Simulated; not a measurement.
# Bands by layer and vacuum level of monolayer HfNCl, part 3 of 3

Wanted: the bands by layer, the work function or ionisation potential, and valence spectra of monolayer HfNCl.

DFT, PBEsol, plane-wave PAW, default files, scalar-relativistic (the session's first sound run).

So far, gap on the k-mesh (eV): step 2 (relaxation, PBEsol) 2.34; step 3 (layer-resolved bands, DOS and potential, PBEsol) 2.34; step 4 (with spin–orbit coupling, PBEsol spin-orbit) 2.32.

## 5. Density and potential on the grid

This step: DFT, PBEsol, plane-wave PAW, default files, scalar-relativistic.

The density, the localisation function and the potential are written on the grid, to look at the bonding.

File input.yaml:

```yaml
crystal:
  lattice:
    - [3.5645868965, -3.0e-10, 0.0]
    - [-1.782293448, 3.0870228065, 0.0]
    - [0.0, 0.0, 21.2052067751]
  atoms:
    - { symbol: Cl, position: [0.3333333333, 0.6666666667, 0.6446579535] }
    - { symbol: Hf, position: [0.6666666667, 0.3333333333, 0.5607575879] }
    - { symbol: "N", position: [0.0, 0.0, 0.5401408218] }
    - { symbol: "N", position: [0.6666666667, 0.3333333333, 0.4598591782] }
    - { symbol: Hf, position: [0.0, 0.0, 0.4392424121] }
    - { symbol: Cl, position: [0.3333333333, 0.6666666667, 0.3553420465] }
kpoints:
  mp_grid: { grid: [12, 12, 1] }
scf:
  occupations: { method: fermi_dirac, width: 0.02 }
  n_extra_bands: 8
hamiltonian:
  xc: pbesol
  pseudopotentials: { kind: paw }
output:
  forces: true
  write_density: true
  write_potential: true
  elf: true
  volumetric_format: npy
```

Command:

```console
> dft run input.yaml --threads 4 --pin off --max-ram 8192MiB --backend cpu --events-out ev --progress --plain --runs-dir out
```

Numbers of over 12 decimals in the logs are rounded to 6 here.

The program printed:

```text
[...]
Crystal: 6 atoms, lattice volume = 233.341 Å³
Basis set: ecut = 420 eV, 4493 PW (Γ), exchange–correlation on 48×48×288 points (8 copies of the dense FFT grid, shifted against one another)
Bands: 46, of which v1, the nominal top of the filled ones, is band 38 counted from 1 (37 counted from 0)
Symmetry: 12 space group operations
[...]
k-points: 19 of 144
[...]
SCF iter   1: F=—  HF=-34086.153776 eV  |F-HF|=—  |Δ(HF+E_count)|=         —  Δρ=6.27e-3  dr2=2.14e-1  ethr=1.77e-3  ⟨swp⟩=7.8  Hψ=3881  notcnv=0
[...]
SCF iter   8: F=-34086.109633 eV  HF=-34086.109633 eV  |F-HF|=2.25e-8  |Δ(HF+E_count)|=   7.62e-7  Δρ=3.00e-6  dr2=1.86e-8  ethr=1.32e-10  ⟨swp⟩=19.9  Hψ=8415  notcnv=0
SCF 1 converged in 8 iterations: F = -34086.109633 eV  dr2 = 1.86e-8
[...]
SCF converged after 8 iterations
Free energy (F): -34086.109633 eV
[...]
Internal energy: -34086.109633 eV  (E = F + TS)
E sigma→0 (E₀):  -34086.109633 eV
Fermi energy:    2.015601 eV
[...]
--- Forces (eV/Å), atoms counted from 1 ---
  atom   1  Cl     0.00000000     0.00000000     0.06576641
  atom   2  Hf    -0.00000000     0.00000000     0.04169623
  atom   3  N     -0.00000000    -0.00000000     0.01403097
  atom   4  N      0.00000000     0.00000000    -0.01403097
  atom   5  Hf    -0.00000000    -0.00000000    -0.04169623
  atom   6  Cl    -0.00000000    -0.00000000    -0.06576641
  max |Σ_I F_I| component: 8.79e-17 eV/Å
--- Band table (eV; the first three rows and the last of 19) ---
  k-point 0: bands = [... 34 lower, -0.4700, -0.4068, -0.4068, 0.8356, 4.2961, 4.2961, 4.7160, 5.4961, ... 4 higher]
  k-point 1: bands = [... 34 lower, -0.5961, -0.5855, -0.3967, 0.8334, 4.3568, 4.3696, 4.7692, 5.5622, ... 4 higher]
  k-point 2: bands = [... 34 lower, -0.8301, -0.8044, -0.4408, 0.7095, 4.4913, 4.5068, 5.0490, 5.7330, ... 4 higher]
  k-point 18: bands = [... 34 lower, -1.3594, -0.4536, -0.4536, 0.7434, 3.1718, 4.4390, 6.2818, 6.2818, ... 4 higher]
```

Wall time 7.2 s (4 threads of Arm Neoverse N1, shared host); peak memory 0.71 GiB.

Numbers from this step:

| Quantity | Value |
| --- | --- |
| free energy | -34086.1096 eV |
| Fermi energy | 2.016 eV |
| gap on the k-mesh | 2.336 eV |
| ionisation potential, upper face | 6.678 eV |
| upper vacuum level less the lowest empty level (Kohn–Sham affinity) | 4.341 eV |
| ionisation potential, lower face | 6.678 eV |

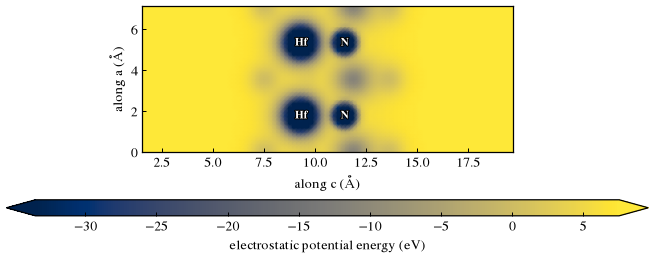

Electrostatic potential energy in the ca plane at fractional y = 0.000, with atoms of N and Hf within 0.2 Å of it. With pseudopotentials it is smooth inside the atoms' cores, unlike the true potential. The map starts off the cell's origin, so that atoms lie inside it. The far vacuum is left out of the map.

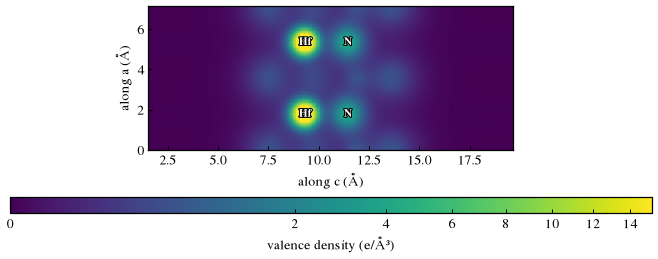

Valence density in the ca plane at fractional y = 0.000, with atoms of N and Hf within 0.2 Å of it. It is the smooth field of the valence electrons, not physical close to the nuclei. The map starts off the cell's origin, so that atoms lie inside it. The colour scale is stretched toward low values. The far vacuum is left out of the map.

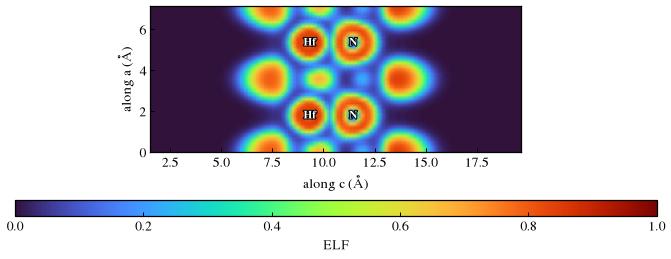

ELF in the ca plane at fractional y = 0.000, with atoms of N and Hf within 0.2 Å of it. It is the smooth field of the valence electrons, not physical close to the nuclei. The map starts off the cell's origin, so that atoms lie inside it. The far vacuum is left out of the map.

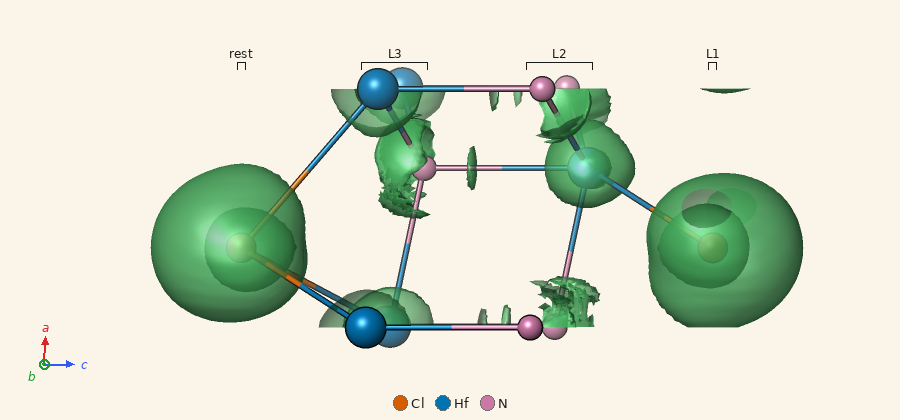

Surface of ELF = 0.82.

## 6. Spin texture

This step: DFT, PBEsol, plane-wave PAW, default files, with spin-orbit coupling.

Spinor states on a small grid round the zone centre. With an inversion centre and no moments every level is a pair of opposite spins, so no net spin is expected.

input.yaml: that of step 5 with these lines changed.

```diff
@@ -14,13 +14,27 @@
   mp_grid: { grid: [12, 12, 1] }
+  band_path:
+    path:
+      - [-0.0850982, -0.0311481, 0.0]
+      - [-0.0638237, -0.0417854, 0.0]
+      - [-0.0425491, -0.0524227, 0.0]
+      - [-0.0212746, -0.06306, 0.0]
+      - [0.0, -0.0736972, 0.0]
+      - [0.0212746, -0.0843345, 0.0]
+      # [... 73 more points ...]
+      - [0.0638237, 0.0417854, 0.0]
+      - [0.0850982, 0.0311481, 0.0]
+    npoints: 1
 scf:
   occupations: { method: fermi_dirac, width: 0.02 }
-  n_extra_bands: 8
+  n_extra_bands: 16
 hamiltonian:
   xc: pbesol
-  pseudopotentials: { kind: paw }
+  pseudopotentials: { kind: paw_fr }
 output:
   forces: true
-  write_density: true
   write_potential: true
-  elf: true
-  volumetric_format: npy
+  volumetric_format: []
+  fatbands: true
+magnetization:
+  noncollinear: true
+  spin_orbit: true
```

The program printed:

```text
[...]
Crystal: 6 atoms, lattice volume = 233.341 Å³
Basis set: ecut = 420 eV, 4493 PW (Γ), exchange–correlation on 48×48×288 points (8 copies of the dense FFT grid, shifted against one another)
Bands: 92, of which v1, the nominal top of the filled ones, is band 76 counted from 1 (75 counted from 0)
Symmetry: 12 space group operations + 12 with time reversal
[...]
k-points: 19 of 144
Projection manifold: j_resolved (fully-relativistic pseudo-atomic orbitals)
[...]
SCF iter   1: F=—  HF=-34129.373807 eV  |F-HF|=—  |Δ(HF+E_count)|=         —  Δρ=8.86e-2  dr2=2.62e1  dr2_m=0.00e0 (ungated)  ethr=3.10e-3  |M|=0.00e0 ∫|m|=0.00e0 μB  |m|>n=0.0e0 m-floor=0.0e0 τ_xc=0.0e0  β_m=0.30  ⟨swp⟩=7.2  Hψ=4446  notcnv=0  defer=14
[...]
SCF iter  10: F=-34122.539546 eV  HF=-34122.539546 eV  |F-HF|=1.55e-8  |Δ(HF+E_count)|=   9.50e-8  Δρ=2.85e-6  dr2=2.97e-8  dr2_m=0.00e0 (ungated)  ethr=1.32e-10  |M|=0.00e0 ∫|m|=0.00e0 μB  |m|>n=0.0e0 m-floor=0.0e0 τ_xc=0.0e0  ⟨swp⟩=21.6  Hψ=9051  notcnv=0
SCF 1 converged in 10 iterations: F = -34122.539546 eV  dr2 = 2.97e-8
[...]
SCF converged after 10 iterations
Magnetization: |M| = 0.0000 μB,  M = (+0.0000, +0.0000, +0.0000) μB
Absolute magnetization: 0.0000 μB (∫|m|)
  site 0: m = (+0.0000, +0.0000, +0.0000) μB, |m| = 0.0000 μB  (R = 1.12 Å)
  site 1: m = (+0.0000, +0.0000, +0.0000) μB, |m| = 0.0000 μB  (R = 0.87 Å)
  site 2: m = (+0.0000, +0.0000, +0.0000) μB, |m| = 0.0000 μB  (R = 0.87 Å)
  site 3: m = (+0.0000, +0.0000, +0.0000) μB, |m| = 0.0000 μB  (R = 0.87 Å)
  site 4: m = (+0.0000, +0.0000, +0.0000) μB, |m| = 0.0000 μB  (R = 0.87 Å)
  site 5: m = (+0.0000, +0.0000, +0.0000) μB, |m| = 0.0000 μB  (R = 1.12 Å)
Free energy (F): -34122.539546 eV
[...]
Internal energy: -34122.539546 eV  (E = F + TS)
E sigma→0 (E₀):  -34122.539546 eV
Fermi energy:    2.012045 eV
[...]
--- Forces (eV/Å), atoms counted from 1 ---
  atom   1  Cl     0.00000000     0.00000000     0.05916247
  atom   2  Hf     0.00000000     0.00000000     0.01881133
  atom   3  N     -0.00000000    -0.00000000     0.01875608
  atom   4  N      0.00000000     0.00000000    -0.01875608
  atom   5  Hf    -0.00000000    -0.00000000    -0.01881133
  atom   6  Cl    -0.00000000    -0.00000000    -0.05916247
  max |Σ_I F_I| component: 9.25e-18 eV/Å
--- Band table (eV; the first three rows and the last of 19) ---
  k-point 0: bands = [... 72 lower, -0.3353, -0.3353, 0.8396, 0.8396, 4.2392, 4.2392, 4.3458, 4.3458, ... 12 higher]
  k-point 1: bands = [... 72 lower, -0.3870, -0.3870, 0.8371, 0.8371, 4.3142, 4.3142, 4.4069, 4.4069, ... 12 higher]
  k-point 2: bands = [... 72 lower, -0.4368, -0.4368, 0.7132, 0.7132, 4.4740, 4.4740, 4.5202, 4.5202, ... 12 higher]
  k-point 18: bands = [... 72 lower, -0.4361, -0.4361, 0.7519, 0.7519, 3.1610, 3.1610, 4.4646, 4.4646, ... 12 higher]
```

Elapsed: 5.9 min, on 4 threads; peak memory 2.3 GiB; 23 min of CPU time.

This step gave:

```
free energy                                                         : -34122.5395 eV
Fermi energy                                                        : 2.012 eV
gap on the k-mesh                                                   : 2.321 eV
ionisation potential, upper face                                    : 6.673 eV
upper vacuum level less the lowest empty level (Kohn–Sham affinity) : 4.351 eV
ionisation potential, lower face                                    : 6.673 eV
```

The spin that the program lists for each member of a degenerate pair is arbitrary, and the pair's sum vanishes, so no texture is drawn.

## 7. Results

| Property | Result |
| --- | --- |
| ionisation potential | 6.68 eV |
| electron affinity (Kohn–Sham) | 4.34 eV |
| Hf 5d centre of the filled part above −10 eV, from the plotted curve, layer 3 | -3.04 eV |

The valence top of monolayer HfNCl lies 6.68 eV below the vacuum and the lowest empty level 4.34 eV without spin–orbit coupling (6.67 and 4.35 eV with it). The gap on the path is indirect, from a point between K and Γ to K; with spin–orbit coupling it is indirect, from a point between K and Γ to K, 2.32 eV. At 21.2 eV the valence spectrum has its highest listed peaks within 9.15 eV at 0.5 eV (N 2p), 1.6 eV (mixed, Cl 3p leading), 3.3 eV (mixed, Cl 3p leading) and 3.8 eV (mixed, Cl 3p leading). At 1486.7 eV the valence spectrum has its highest listed peak within 13 eV at 10.7 eV (Hf 4f). The shell named is the one with most of the intensity, cross sections included, not always the one with most states there. In the main run, from 1486.7 eV towards hard X-rays the Cl 3s share grows by 15 points, as its cross section falls more slowly with photon energy than those of the shells it gains on. With spin-orbit coupling on, the ionisation potential stays within 0.02 eV. The structure comes from a computed Materials Project entry, not from a measurement. The in-plane lattice is the parent's, not this functional's own, and band edges are sensitive to such strain. Semilocal functionals put filled localised shells such as Hf 4f too near the top of the filled states. The affinity uses the Kohn–Sham gap, which is too small, so the true affinity is lower and the true ionisation potential usually higher.

[Logs are printed without paths, hosts, clocks, repeated set-up lines and the standing remarks that a program may print on its own settings, such as how far it seeks lower states.]

[Hosts, paths, dates, database ids (printed as entryN), source tags and the programs' standing remarks are cut or masked in the printed files.]

[Maps of the electrostatic potential energy from the program leave out the sawtooth potential of an applied field or a dipole correction, so their vacuum need not be flat; work functions include it.]
